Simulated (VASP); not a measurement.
# Band structure of GeS, by element

GeS (space group Pnma, No. 62), a = 10.519 Å, b = 3.601 Å and c = 4.398 Å. Calculated in VASP with the TB-mBJ functional (3 × 7 × 6 k-points). The size of the dots shows how much of each state lies on each element, as shares of the weight projected on atoms.

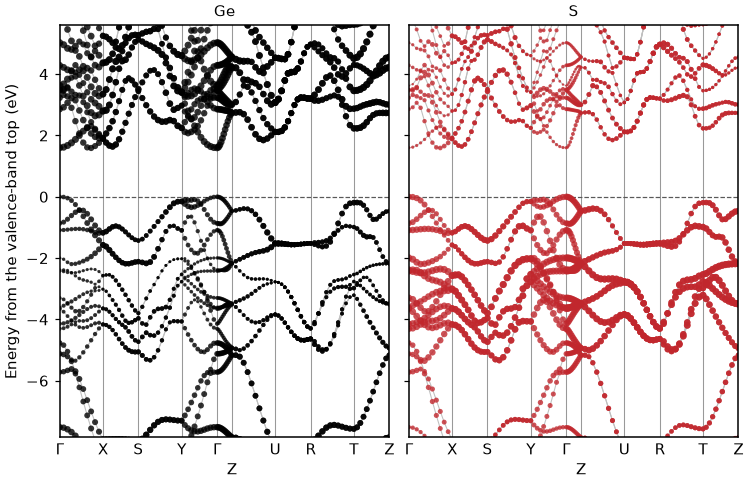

At the valence-band top, at Γ, 66 % of the weight lies on S and 34 % on Ge. At the conduction-band bottom, between X and Γ (about 27 % of the way from X), 64 % of the weight lies on Ge and 36 % on S. Along this path the valence-band top lies at Γ and the conduction-band bottom between X and Γ (about 27 % of the way from X). The gap is 1.59 eV, only 8 meV less than the smallest vertical one. Another minimum, at Γ, lies only 8 meV higher. The run leaves out spin–orbit coupling, which splits some of these bands by up to a few tenths of an eV.

Cost of the run (VASP, SCF and bands, TB-mBJ, GeS, 8 atoms, k-mesh 3×7×6, cutoff 410 eV): 2.3 min of wall time on 4 MPI ranks of Intel Xeon 6975P-C (Granite Rapids), shared host.
